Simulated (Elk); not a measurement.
## How the number of empty states moves the magnetism of KFeF3

Aim: see how far moments and order energies of KFeF3 move with the number of empty states, and what each rung costs.

Method: LDA (Perdew-Wang); all-electron APW+lo, Dirac cores, scalar-relativistic bands, in Elk 11.2.3 (patched build).

## Step 1: Starting point

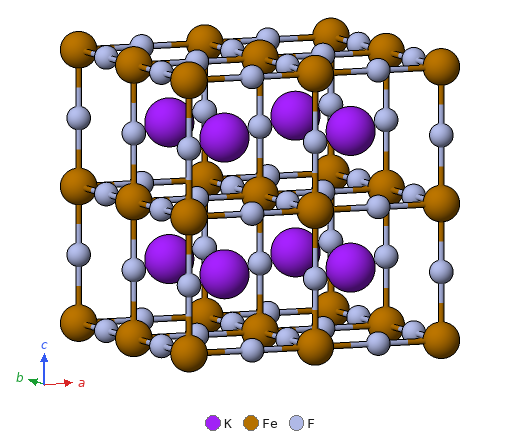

Start, viewed slightly off an axis; potassium purple, iron orange, fluorine light blue. 2×2×2 cells are drawn. Some periodic images of atoms are drawn too.

## Step 2: Rung 1 (2 empty states an atom), start ferro +

Spin-polarised states are expanded in the spinless ones, so the number of empty states is a basis size that must be tested.

Moments are seeded by fields in the spheres (the last three columns under atoms), set against the wanted direction and reduced each loop.

File elk.in:

```
tasks
  0

xctype
  3

rgkmax
  7.0

nempty
  2

swidth
  0.003

reducebf
  0.6

epsengy
  1e-05

maxscl
  100

lmaxi
  2

stype
  0

spinpol
  .true.

sppath
  './'

avec
  7.78529368823 0.00000000000 0.00000000000
  0.00000000000 7.78529368823 0.00000000000
  0.00000000000 0.00000000000 7.78529368823

atoms
  3
  'K.in'
  1
  0.5000000000 0.5000000000 0.5000000000   0.000000 0.000000 0.000000
  'Fe.in'
  1
  0.0000000000 0.0000000000 0.0000000000   0.000000 0.000000 -0.600000
  'F.in'
  3
  0.5000000000 0.0000000000 0.0000000000   0.000000 0.000000 0.000000
  0.0000000000 0.5000000000 0.0000000000   0.000000 0.000000 0.000000
  0.0000000000 0.0000000000 0.5000000000   0.000000 0.000000 0.000000

ngridk
  6 6 6
```

Run with:

```bash
$ OMP_NUM_THREADS=2 elk
```

Numbers of over 12 decimals in the logs are rounded to 6 here.

Output:

```text
Warning(init1): few empty states an atom for a second variation :    2.000000000
 they are its basis, with spin, DFT+U, afieldc (12 by default), in Hartree-Fock and RDMFT; 30 and more for pressures

--- INFO.OUT ---
┌─────────────────────────┐
│ Elk code version 11.2.3 │
└─────────────────────────┘

All units are atomic (Hartree, Bohr, etc.)

┌─────────────────────────────────────────────────┐
│ Ground-state run starting from atomic densities │
└─────────────────────────────────────────────────┘

Lattice vectors :
   7.785293688       0.000000000       0.000000000
   0.000000000       7.785293688       0.000000000
   0.000000000       0.000000000       7.785293688

Species : 1 (K)
 parameters loaded from : K.in
 name : potassium
 nuclear charge    :   -19.00000000
 electronic charge :    19.00000000
 atomic mass :    71271.84090
 muffin-tin radius :    2.400000000
 number of radial points in muffin-tin :    497
 inner part over the whole radius :   0.9891652203E-02
 number on inner part of muffin-tin    :    349
 approximate nuclear radius :   0.6514746337E-04
 number of mesh points to nuclear radius :    160
 atomic positions (lattice), magnetic fields (Cartesian) :
  1 :   0.00000000  0.00000000  0.00000000    0.00000000  0.00000000  0.00000000

Species : 2 (Fe)
 parameters loaded from : Fe.in
 name : iron
 nuclear charge    :   -26.00000000
 electronic charge :    26.00000000
 atomic mass :    101799.2075
 muffin-tin radius :    2.095989188
 number of radial points in muffin-tin :    497
 inner part over the whole radius :   0.9828733506E-02
 number on inner part of muffin-tin    :    349
 approximate nuclear radius :   0.7160107270E-04
 number of mesh points to nuclear radius :    168
 atomic positions (lattice), magnetic fields (Cartesian) :
  1 :   0.50000000  0.50000000  0.50000000    0.00000000  0.00000000 -0.60000000

Species : 3 (F)
 parameters loaded from : F.in
 name : fluorine
 nuclear charge    :   -9.000000000
 electronic charge :    9.000000000
 atomic mass :    34631.97045
 muffin-tin radius :    1.746657656
 number of radial points in muffin-tin :    297
 inner part over the whole radius :   0.9625867813E-02
 number on inner part of muffin-tin    :    204
 approximate nuclear radius :   0.5278478738E-04
 number of mesh points to nuclear radius :     89
 atomic positions (lattice), magnetic fields (Cartesian) :
  1 :   0.00000000  0.50000000  0.50000000    0.00000000  0.00000000  0.00000000
  2 :   0.50000000  0.00000000  0.50000000    0.00000000  0.00000000  0.00000000
  3 :   0.50000000  0.50000000  0.00000000    0.00000000  0.00000000  0.00000000

Total number of atoms per unit cell :    5
Total muffin-tin volume :    163.4391198
 ratio of muffin-tin to unit cell volume :   0.3463626182

Spin treatment :
 spin-polarised
 global magnetic field (Cartesian) :    0.000000000       0.000000000       0.000000000
 collinear magnetisation in z-direction

Number of Bravais lattice symmetries :   48
Number of crystal symmetries         :   48
Crystal has inversion symmetry
Real symmetric eigensolver will be used

k-point grid :      6     6     6
k-point offset :    0.000000000       0.000000000       0.000000000
k-point set is reduced with full crystal symmetry group
Total number of k-points :       20

Muffin-tin radius times maximum |G+k| :    7.000000000
 using average radius
Maximum |G+k| for APW functions       :    3.594919479
Maximum (1/2)|G+k|²                   :    6.461723028
Maximum |G| for potential and density :    12.00000000
Constant for pseudocharge density :    7
 order of it for each species :   14  14  14
 order of it for pair densities of each species (exact exchange by exxq0 0: 14) :   14  11   7
Radial integration step length :    1

G-vector grid sizes :     30    30    30
Number of G-vectors :    13805

Maximum angular momentum used for
 APW functions            :    8
 outer part of muffin-tin :    6
 inner part of muffin-tin :    2

Number of empty states         :     10
Total number of valence states :     68
Total number of core states    :     26

Third-order local-orbitals added for an l without core states : T
Total number of local-orbitals :     64

Exchange-correlation functional :      3     0     0
 Perdew-Wang/Ceperley-Alder, Phys. Rev. B 45, 13244 (1992)
 gradient requirement :    0
 local density approximation (LDA)

Smearing type :    0
 Gaussian
Smearing width :   0.3000000000E-02
Effective electronic temperature (K) :    947.3250744

Mixing type :    3
 Broyden mixing, J. Phys. A: Math. Gen. 17, L317 (1984)

Kohn-Sham potential initialised from atomic data

┌──────────────────────────────┐
│ Self-consistent loop started │
└──────────────────────────────┘

┌─────────────────┐
│ Loop number : 1 │
└─────────────────┘

Energies :
 Fermi                       :     0.17179147581409E-01
 sum of occupied eigenvalues :     -1243.6748653044
 electron kinetic            :      2191.6834244562
 core electron kinetic       :      1936.1794574079
 Coulomb                     :     -4245.8410832870
 Coulomb potential           :     -3272.0115067412
 nuclear-nuclear             :     -349.34553676043
 electron-nuclear            :     -4531.0911388301
 Hartree                     :      634.59559230354
 Madelung                    :     -2609.8353299164
 xc potential                :     -163.15981092147
 xc effective B-field        :    -0.244014
 external B-field            :      0.000000
 exchange                    :     -109.91480902426
 correlation                 :     -5.701763
 electron entropic           :    -0.63437469843988E-03
 total energy                :     -2169.7748650441
 (external B-field energy excluded from total)

Density of states at Fermi energy :    140.9721552
 (states/Hartree/unit cell)

Estimated indirect band gap :   0.2307865241E-02
 from k-point 8 to k-point 12
Estimated direct band gap   :   0.2771964722E-02
 at k-point 6

Charges :
 core                        :    26.00000000
 valence                     :    46.00000000
 interstitial                :    4.228735090
 muffin-tins (core leakage)
  species : 1 (K)
   atom 1                    :    17.51996689     ( -0.3352268832E-05)
  species : 2 (Fe)
   atom 1                    :    23.97645031     ( -0.3490106428E-05)
  species : 3 (F)
   atom 1                    :    8.758282568     ( -0.4559480676E-05)
   atom 2                    :    8.758282568     ( -0.4559480676E-05)
   atom 3                    :    8.758282568     ( -0.4559480676E-05)
 total in muffin-tins        :    67.77126491
 total calculated charge     :    71.99966681
 total charge                :    72.00000000
 error                       :   0.3331852819E-03

Moments :
 interstitial                :   0.1980039872
 muffin-tins
  species : 1 (K)
   atom 1                    :  -0.2850277579E-03
  species : 2 (Fe)
   atom 1                    :    3.558761626
  species : 3 (F)
   atom 1                    :   0.8116507034E-01
   atom 2                    :   0.8116507034E-01
   atom 3                    :   0.8116507034E-01
 total in muffin-tins        :    3.801971810
 total moment                :    3.999975797

[... earlier loops left out ...]

┌──────────────────┐
│ Loop number : 17 │
└──────────────────┘

Energies :
 Fermi                       :     0.139754
 sum of occupied eigenvalues :     -1235.4726869912
 electron kinetic            :      2188.6230551601
 core electron kinetic       :      1936.5018953452
 Coulomb                     :     -4242.9273917348
 Coulomb potential           :     -3271.9243329641
 nuclear-nuclear             :     -349.34553676043
 electron-nuclear            :     -4525.3127009487
 Hartree                     :      631.73084597437
 Madelung                    :     -2606.9652252527
 xc potential                :     -151.93526958225
 xc effective B-field        :    -0.236138
 external B-field            :      0.000000
 exchange                    :     -109.41465435266
 correlation                 :     -5.683032
 electron entropic           :    -0.55402968815486E-03
 total energy                :     -2169.4025773653
 (external B-field energy excluded from total)

Density of states at Fermi energy :    123.1177085
 (states/Hartree/unit cell)

Estimated indirect band gap :   0.1027585061E-03
 from k-point 8 to k-point 9
Estimated direct band gap   :   0.3047859734E-02
 at k-point 6

Charges :
 core                        :    26.00000000
 valence                     :    46.00000000
 interstitial                :    4.690479147
 muffin-tins (core leakage)
  species : 1 (K)
   atom 1                    :    17.58069864     ( -0.3353808708E-05)
  species : 2 (Fe)
   atom 1                    :    24.08271609     ( -0.3490106737E-05)
  species : 3 (F)
   atom 1                    :    8.548702040     ( -0.4559463812E-05)
   atom 2                    :    8.548702040     ( -0.4559463812E-05)
   atom 3                    :    8.548702040     ( -0.4559463812E-05)
 total in muffin-tins        :    67.30952085
 total calculated charge     :    71.99969737
 total charge                :    72.00000000
 error                       :   0.3026328528E-03

Moments :
 interstitial                :   0.1923111950
 muffin-tins
  species : 1 (K)
   atom 1                    :  -0.1536245664E-02
  species : 2 (Fe)
   atom 1                    :    3.506448426
  species : 3 (F)
   atom 1                    :   0.1009159531
   atom 2                    :   0.1009159531
   atom 3                    :   0.1009159531
 total in muffin-tins        :    3.807660040
 total moment                :    3.999971235

┌──────────────────────────────┐
│ Self-consistent loop stopped │
└──────────────────────────────┘

Wrote STATE.OUT
```

It took 37 s on 2 threads of Arm Neoverse V2, shared host; peak memory 0.11 GiB.

Spin moment in the muffin-tin sphere by atom:

```csv
atom,spin moment in the muffin-tin sphere (μB)
K1,0.00
Fe2,3.51
F3,0.10
F4,0.10
F5,0.10
```

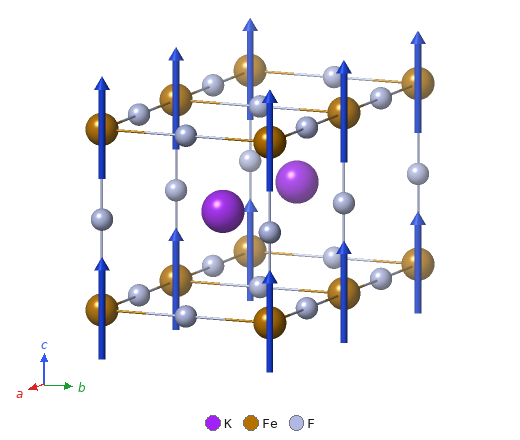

Spin moment in the muffin-tin sphere as arrows, the longest 3.51 μB. Up and down stand for the sign. Arrows give size and sign along the axis of quantisation, drawn up and down the page. 2×1×1 cells are drawn. Some periodic images of atoms are drawn too.

Read from the output:

- magnetization: 4.000 μB
- final state: ferromagnetic

After 17 cycles the largest moment stands at 3.51 μB.

## Step 3: Rung 2 (4 empty states an atom), start ferro +

elk.in: that of step 2 with these lines changed.

```diff
@@ -10,3 +10,3 @@
 nempty
-  2
+  4
```

Run with:

```bash
$ OMP_NUM_THREADS=2 elk
```

Output:

```text
Warning(init1): few empty states an atom for a second variation :    4.000000000
 they are its basis, with spin, DFT+U, afieldc (12 by default), in Hartree-Fock and RDMFT; 30 and more for pressures

--- INFO.OUT ---
┌─────────────────────────┐
│ Elk code version 11.2.3 │
└─────────────────────────┘

All units are atomic (Hartree, Bohr, etc.)

┌─────────────────────────────────────────────────┐
│ Ground-state run starting from atomic densities │
└─────────────────────────────────────────────────┘

Lattice vectors :
   7.785293688       0.000000000       0.000000000
   0.000000000       7.785293688       0.000000000
   0.000000000       0.000000000       7.785293688

Species : 1 (K)
 muffin-tin radius :    2.400000000
 atomic positions (lattice), magnetic fields (Cartesian) :
  1 :   0.00000000  0.00000000  0.00000000    0.00000000  0.00000000  0.00000000

Species : 2 (Fe)
 muffin-tin radius :    2.095989188
 atomic positions (lattice), magnetic fields (Cartesian) :
  1 :   0.50000000  0.50000000  0.50000000    0.00000000  0.00000000 -0.60000000

Species : 3 (F)
 muffin-tin radius :    1.746657656
 atomic positions (lattice), magnetic fields (Cartesian) :
  1 :   0.00000000  0.50000000  0.50000000    0.00000000  0.00000000  0.00000000
  2 :   0.50000000  0.00000000  0.50000000    0.00000000  0.00000000  0.00000000
  3 :   0.50000000  0.50000000  0.00000000    0.00000000  0.00000000  0.00000000

Total number of atoms per unit cell :    5
Total muffin-tin volume :    163.4391198
 ratio of muffin-tin to unit cell volume :   0.3463626182

Spin treatment :
 spin-polarised
 global magnetic field (Cartesian) :    0.000000000       0.000000000       0.000000000
 collinear magnetisation in z-direction

[...]
electron-nuclear            :     -4525.3768359714
 Hartree                     :      631.78649765049
 Madelung                    :     -2606.9969251696
 xc potential                :     -151.93749920950
 xc effective B-field        :    -0.242149
 external B-field            :      0.000000
 exchange                    :     -109.42099749658
 correlation                 :     -5.682834
 electron entropic           :    -0.54628279333426E-03
 total energy                :     -2169.4038963213
 (external B-field energy excluded from total)

Density of states at Fermi energy :    121.3961763
 (states/Hartree/unit cell)

Estimated indirect band gap :   0.2569002904E-02
 from k-point 8 to k-point 12
Estimated direct band gap   :   0.2961850053E-02
 at k-point 6

Charges :
 core                        :    26.00000000
 valence                     :    46.00000000
 interstitial                :    4.687522118
 muffin-tins (core leakage)
  species : 1 (K)
   atom 1                    :    17.58062941     ( -0.3353808541E-05)
  species : 2 (Fe)
   atom 1                    :    24.08529658     ( -0.3490106732E-05)
  species : 3 (F)
   atom 1                    :    8.548850631     ( -0.4559463860E-05)
   atom 2                    :    8.548850631     ( -0.4559463860E-05)
   atom 3                    :    8.548850631     ( -0.4559463860E-05)
 total in muffin-tins        :    67.31247788
 total calculated charge     :    71.99969803
 total charge                :    72.00000000
 error                       :   0.3019664258E-03

Moments :
 interstitial                :   0.1624069942
 muffin-tins
  species : 1 (K)
   atom 1                    :  -0.2151494785E-02
  species : 2 (Fe)
   atom 1                    :    3.546205631
  species : 3 (F)
   atom 1                    :   0.9783968849E-01
   atom 2                    :   0.9783968849E-01
   atom 3                    :   0.9783968849E-01
 total in muffin-tins        :    3.837573202
 total moment                :    3.999980196

┌──────────────────────────────┐
│ Self-consistent loop stopped │
└──────────────────────────────┘

Wrote STATE.OUT
```

It took 45 s on 2 threads; peak memory 0.11 GiB.

Spin moment in the muffin-tin sphere by atom:

```csv
atom,spin moment in the muffin-tin sphere (μB)
K1,0.00
Fe2,3.55
F3,0.10
F4,0.10
F5,0.10
```

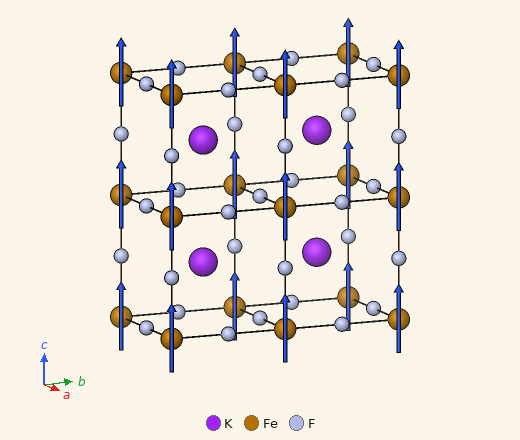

Spin moment in the muffin-tin sphere as arrows, the longest 3.55 μB. Up and down stand for the sign. Arrows give size and sign along the axis of quantisation, drawn up and down the page. 1×2×2 cells are drawn. Some periodic images of atoms are drawn too.

This step gave:

```yaml
magnetization: 4.000 μB
final_state: ferromagnetic
```

The largest moment moves by +0.04 μB from rung 1, at 1.2 times its CPU time.

## Step 4: Rung 3 (8 empty states an atom), start ferro +

elk.in: that of step 3 with these lines changed.

```diff
@@ -10,3 +10,3 @@
 nempty
-  4
+  8
```

Run with:

```bash
$ OMP_NUM_THREADS=2 elk
```

Output:

```text
Warning(init1): few empty states an atom for a second variation :    8.000000000
 they are its basis, with spin, DFT+U, afieldc (12 by default), in Hartree-Fock and RDMFT; 30 and more for pressures

--- INFO.OUT ---
┌─────────────────────────┐
│ Elk code version 11.2.3 │
└─────────────────────────┘

All units are atomic (Hartree, Bohr, etc.)

┌─────────────────────────────────────────────────┐
│ Ground-state run starting from atomic densities │
└─────────────────────────────────────────────────┘

Lattice vectors :
[...]
error                       :   0.3032723620E-03

Moments :
 interstitial                :   0.1399912738
 muffin-tins
  species : 1 (K)
   atom 1                    :  -0.1477831496E-02
  species : 2 (Fe)
   atom 1                    :    3.573262014
  species : 3 (F)
   atom 1                    :   0.9606824548E-01
   atom 2                    :   0.9606824548E-01
   atom 3                    :   0.9606824548E-01
 total in muffin-tins        :    3.859988919
 total moment                :    3.999980193

┌──────────────────────────────┐
│ Self-consistent loop stopped │
└──────────────────────────────┘

Wrote STATE.OUT

[key lines of the parts left out:]
total energy                :     -2169.4049154870
```

It took 58 s on 2 threads; peak memory 0.13 GiB.

Read from the output:

- magnetization: 4.000 μB
- final state: ferromagnetic
- largest moment: 3.573 μB

The largest moment moves by +0.03 μB from rung 2, at 1.3 times its CPU time.

(Continued in part 2 of 2.)

[Logs and program files are shortened in this print: banners, set-up blocks, solver, clock and traceback lines can be left out without a mark of their own.]

[Logs are printed without paths, hosts, clocks, repeated set-up lines and the standing remarks that a program may print on its own settings, such as how far it seeks lower states.]

[Hosts, paths, dates, database ids (printed as entryN), source tags and the programs' standing remarks are cut or masked in the printed files.]

[Where a cell is said to come from a database of computed structures, the database is the Materials Project.]
